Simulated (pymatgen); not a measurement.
# X-ray and neutron powder patterns of CsCuCl₃

CsCuCl₃, hexagonal, space group P6₃mc (No. 186), a = 7.311 Å and c = 6.031 Å (computed by DFT). Both patterns were computed from this one structure by kinematic theory, for Cu Kα₁ radiation (1.5406 Å) and neutrons of 2.52 Å (nuclear scattering alone). The axis Q = 4π sin θ/λ doesn’t depend on the wavelength, so lines of the same planes stand at the same place.

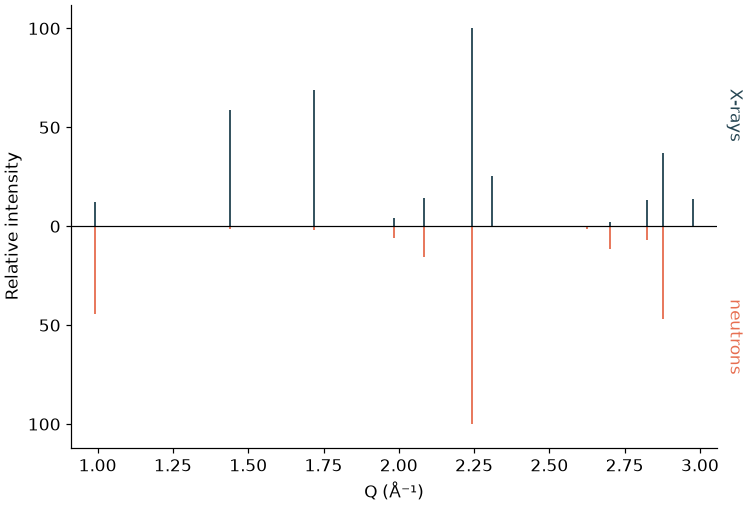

(201), at d = 2.803 Å, is the strongest line with both in the range shown. (100) goes from 12 % with X-rays to 44 % with neutrons. (110) goes from 69 % with X-rays to 2 % with neutrons. X-rays scatter from electrons, so Cs with 55 of them outweighs Cl with 17, and the atoms' scattering falls off towards high Q. Neutrons scatter from nuclei, without such a fall-off, and with scattering lengths that have nothing to do with the number of electrons: 5.4 fm for Cs, 7.7 fm for Cu and 9.6 fm for Cl. The X-ray pattern was computed with B factors of 1.1 to 1.8 Å², the neutron pattern with the atoms at rest. Both patterns are scaled to their strongest line in the range shown; lines under about 1 % are missing. Whether CsCuCl₃ takes this structure at room conditions isn't tested here.

Measured cost of the runs behind these results (pymatgen, CsCuCl3), all on 1 thread of Arm Neoverse V1, shared host:

| run | wall time |
| --- | --- |
| X-ray powder pattern | 1.4 s |
| neutron powder pattern | 1.4 s |
